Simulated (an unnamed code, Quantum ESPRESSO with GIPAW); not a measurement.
# How the field shapes the ¹⁷O line of KYP₂O₇

KYP₂O₇ in the orthorhombic space group Cmcm. The magnetic shielding tensors come from a GIPAW calculation (PBEsol, Quantum ESPRESSO), after the atoms had been relaxed in the given cell. The field gradients at the nuclei come from a PBEsol calculation by the unnamed code on the same atoms. ¹⁷O has spin 5/2. Drawn is its central transition under fast spinning, to second order in the quadrupolar coupling, with 3.8 ppm of broadening; dotted lines mark the isotropic shifts.

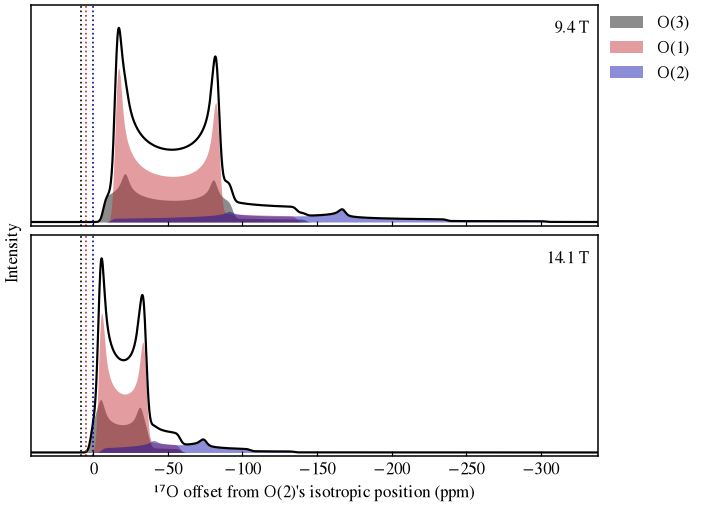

```
site                                neighbours  atoms in the computed cell  offset (ppm)  C_Q (MHz)     η
O(3)         one P and one Y at 1.52 to 2.20 Å                           4           8.1       5.43  0.17
O(1)  one P, one Y and two K at 1.53 to 3.21 Å                           8           4.7       5.26  0.03
O(2)             the bridge P–O–P (angle 127°)                           2           0.0       7.59  0.47
```

The steps and horns of the line aren't separate sites; they belong to crystallites turned differently against the field. The second-order effect pulls the line to the right of its isotropic position, the centre of gravity of O(2) by 126.1 ppm at 9.4 T and by 56.0 ppm at 14.1 T. In ppm it falls with the square of the field, so the line also narrows by the same factor, 2.2. The run says nothing on whether this crystal structure is the stable one.

Wall times in the study that this comes from, which may hold more runs than are used here (PBEsol, KYP2O7, 22 atoms), on shared hosts:

| program | run | k-mesh | cutoff | hardware | wall time |
| --- | --- | --- | --- | --- | --- |
| unnamed code | SCF and fields at the nuclei | 4×4×2 | 420 eV | 4 threads of Arm Neoverse V1 | 7.3 s |

Each time is that of one step. Some steps read the files of earlier runs, which need not all be listed here.

[This study's Quantum ESPRESSO runs used a patched development version (8.0dev).]
